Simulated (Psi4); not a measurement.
**C5H6 (2-methyl-1-buten-3-yne): wB97X-V/def2-SVP**

What is the vertical ionisation energy of C5H6 (2-methyl-1-buten-3-yne) at wB97X-V/def2-SVP? 

The calculation is run with Psi4 1.11.

**Experimental background.**

NIST CCCBDB quotes, for the gas: dipole moment 0.51 D.

How close the calculation comes is told below.

**1. Starting point**

C5H6: 11 atoms, total charge 0, spin state singlet. As SMILES, `C#CC(=C)C`. Geometry: relaxed at PBE0-D4/def2-TZVP.

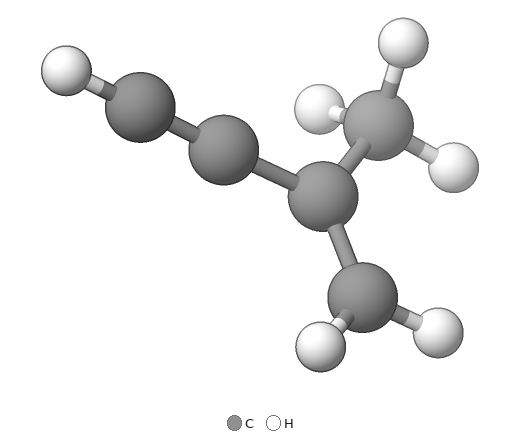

The structure, seen from a chosen angle (carbon grey, hydrogen white).

**2. A single-point energy at wB97X-V/def2-SVP**

The input, job.json:

```json
{
  "schema_name": "qcschema_input",
  "schema_version": 1,
  "molecule": {
    "schema_name": "qcschema_molecule",
    "schema_version": 2,
    "symbols": ["C", "C", "C", "C", "C", "H", "H", "H", "H", "H", "H"],
    "geometry": [-2.54187061, 3.33650045, 1.93432366, -1.48664754, 1.57981104, 0.95034327, -0.13795001, -0.44956585, -0.19936611, -1.35757925, -2.47459636, -1.07884464, 2.67679706, -0.15155604, -0.34563091, -3.50147354, 4.87681621, 2.80076309, -0.3305131, -4.01623493, -1.95246503, -3.39262531, -2.63390027, -0.9459969, 3.48200936, 0.07596699, 1.54296138, 3.17228325, 1.54012679, -1.42182994, 3.54153573, -1.79108242, -1.24551849],
    "molecular_charge": 0,
    "molecular_multiplicity": 1,
    "fix_symmetry": "c1",
    "fix_com": true,
    "fix_orientation": true
  },
  "driver": "energy",
  "model": {
    "method": "wb97x-v",
    "basis": "def2-SVP"
  },
  "keywords": {
    "puream": true,
    "e_convergence": 1e-09,
    "d_convergence": 1e-08,
    "scf_type": "pk",
    "dft_radial_points": 99,
    "dft_spherical_points": 590
  }
}
```

Launch:

```sh
$ psi4 --qcschema job.json -n 1 --memory 1600MB
```

stdout, shortened:

```text
[...]
  Running in c1 symmetry.
[...]
  Nuclear repulsion =  143.477209800662166
[...]
  Multiplicity = 1
[...]
  Nalpha       = 18
  Nbeta        = 18
[...]
    Number of basis functions: 100
[...]
   @RKS iter   1:  -193.69626923984077   -7.92748e-01   5.08620e-03 ADIIS/DIIS
[...]
   @RKS iter  13:  -193.84896136720124   -4.60432e-12   3.60258e-09 DIIS
[...]
    Orbital Energies [Eh]
    ---------------------
    Doubly Occupied:
       1A    -10.312179     2A    -10.286831     3A    -10.286007
       4A    -10.285091     5A    -10.281052     6A     -0.953459
       7A     -0.858842     8A     -0.818248     9A     -0.722169
      10A     -0.630003    11A     -0.594719    12A     -0.555346
      13A     -0.536137    14A     -0.494306    15A     -0.475578
      16A     -0.428410    17A     -0.380928    18A     -0.336508
[...]
  @RKS Final Energy:  -193.84896136720124
   => Energetics <=
    Nuclear Repulsion Energy =            143.4772098006621661
    One-Electron Energy =                -542.9450742891298205
    Two-Electron Energy =                 225.4748688733013182
    DFT Exchange-Correlation Energy =     -19.9974660072581258
    Empirical Dispersion Energy =           0.0000000000000000
    VV10 Nonlocal Energy =                  0.1415002552232002
    Total Energy =                       -193.8489613672012410
[...]
 Multipole Moments:
 ------------------------------------------------------------------------------------
     Multipole            Electronic (a.u.)      Nuclear  (a.u.)        Total (a.u.)
 ------------------------------------------------------------------------------------
 L = 1.  Multiply by 2.5417464519 to convert [e a0] to [Debye]
 Dipole X            :         14.2810647          -14.1122857            0.1687790
 Dipole Y            :         -9.1519308            9.0952518           -0.0566790
 Dipole Z            :         -6.3888778            6.3428657           -0.0460120
 Magnitude           :                                                    0.1838912
[...]
```

The result, in JSON:

```text
{
 "driver": "energy",
 "model": {
  "method": "wb97x-v",
  "basis": "def2-SVP"
 },
 "success": true,
 "return_result": -193.84896136720124,
 "properties": {
  "calcinfo_nbasis": 100,
  "calcinfo_nmo": 100,
  "calcinfo_nalpha": 18,
  "calcinfo_nbeta": 18,
  "calcinfo_natom": 11,
  "nuclear_repulsion_energy": 143.47720980066217,
  "return_energy": -193.84896136720124,
  "scf_one_electron_energy": -542.9450742891298,
  "scf_two_electron_energy": 225.47486887330132,
  "scf_vv10_energy": 0.14150025522320017,
  "scf_xc_energy": -19.997466007258126,
  "scf_dipole_moment": [0.16877902726304228, -0.05667896979937481, -0.04601204859822072],
  "scf_total_energy": -193.84896136720124,
  "scf_iterations": 13
 }
}
```

Wall time 3.3 min (1 thread of Intel Xeon Platinum 8559C (Emerald Rapids), shared host); peak memory 0.9 GiB.

**3. The doublet cation at the same level**

The input, job.py:

```python
import psi4

psi4.set_memory('1600 MB')
psi4.set_num_threads(1)
psi4.set_output_file('psi4.out', False)

mol = psi4.geometry("""
1 2
C     -1.345100     1.765600     1.023600
C     -0.786700     0.836000     0.502900
C     -0.073000    -0.237900    -0.105500
C     -0.718400    -1.309500    -0.570900
C      1.416500    -0.080200    -0.182900
H     -1.852900     2.580700     1.482100
H     -0.174900    -2.125300    -1.033200
H     -1.795300    -1.393800    -0.500600
H      1.842600     0.040200     0.816500
H      1.678700     0.815000    -0.752400
H      1.874100    -0.947800    -0.659100
symmetry c1
no_reorient
no_com
""")

psi4.set_options({
    'basis': 'def2-SVP',
    'reference': 'uks',
    'puream': True,
    'e_convergence': 1e-09,
    'd_convergence': 1e-08,
    'scf_type': 'pk',
    'dft_radial_points': 99,
    'dft_spherical_points': 590,
    'maxiter': 200,
})

e_tot = psi4.energy('wb97x-v')
print(f'total energy {e_tot:.8f} hartree = {e_tot * 27.211386:.5f} eV')
```

Launch:

```sh
$ python job.py
```

psi4.out, shortened:

```text
[...]
  Running in c1 symmetry.
[...]
  Nuclear repulsion =  143.477209785200586
[...]
  Multiplicity = 2
[...]
  Nalpha       = 18
  Nbeta        = 17
[...]
    Number of basis functions: 100
[...]
   @UKS iter   1:  -193.43001661323848   -5.26495e-01   3.72481e-03 DIIS/ADIIS
[...]
   @UKS iter  18:  -193.51352367168781   -3.89377e-12   6.94908e-09 DIIS
[...]
   @S^2 Observed:                7.797493298E-01
[...]
    Orbital Energies [Eh]
    ---------------------
    Alpha Occupied:
       1A    -10.577823     2A    -10.562529     3A    -10.549435
       4A    -10.532845     5A    -10.479590     6A     -1.208203
       7A     -1.119358     8A     -1.042561     9A     -0.960668
      10A     -0.864855    11A     -0.835822    12A     -0.792773
      13A     -0.751392    14A     -0.708762    15A     -0.690583
      16A     -0.666617    17A     -0.623662    18A     -0.605360
    Alpha Virtual:
      19A     -0.191953    20A     -0.088945    21A     -0.029893
      22A     -0.012362    23A      0.006917    24A      0.019463
      25A      0.027747    26A      0.078551    27A      0.081070
[...]
  @UKS Final Energy:  -193.51352367168781
   => Energetics <=
    Nuclear Repulsion Energy =            143.4772097852005857
    One-Electron Energy =                -534.4255627451702821
    Two-Electron Energy =                 217.1469262636414044
    DFT Exchange-Correlation Energy =     -19.8511391124104541
    Empirical Dispersion Energy =           0.0000000000000000
    VV10 Nonlocal Energy =                  0.1390421370509764
    Total Energy =                       -193.5135236716878069
[...]
 Multipole Moments:
 ------------------------------------------------------------------------------------
     Multipole            Electronic (a.u.)      Nuclear  (a.u.)        Total (a.u.)
 ------------------------------------------------------------------------------------
 L = 1.  Multiply by 2.5417464519 to convert [e a0] to [Debye]
 Dipole X            :         13.2418154          -14.1122857           -0.8704703
 Dipole Y            :         -8.9226371            9.0952518            0.1726147
 Dipole Z            :         -6.1567054            6.3428657            0.1861604
 Magnitude           :                                                    0.9067360
[...]
```

Standard output:

```text
total energy -193.51352367 hartree = -5265.77119 eV
```

Wall time 4.8 min (1 thread of Intel Xeon Platinum 8559C (Emerald Rapids), shared host); peak memory 0.9 GiB.

**4. What came out**

At wB97X-V/def2-SVP:

| quantity | value |
| --- | --- |
| singlet C5H6: total energy | -193.84896 Eh |
| singlet C5H6: dipole moment | 0.47 D |
| singlet C5H6: HOMO energy | -9.16 eV |
| singlet C5H6: LUMO energy | 1.67 eV |
| singlet C5H6: HOMO–LUMO gap | 10.82 eV |
| doublet cation: total energy | -193.51352 Eh |
| doublet cation: HOMO energy (highest over α and β) | -16.47 eV |
| doublet cation: LUMO energy (lowest over α and β) | -9.10 eV |
| doublet cation: ⟨S²⟩ | 0.780 |
| vertical ionisation energy (to the doublet cation) | 9.128 eV |

**Reading.** Removing an electron at fixed nuclei costs 9.13 eV (210 kcal/mol). The negative HOMO energy of the first species, 9.16 eV, lies 0.03 eV above that difference. At wB97X-V/def2-SVP: Experiment gives 0.51 D for the dipole moment (NIST CCCBDB), so the computed value is 0.04 D (8 %) too low.
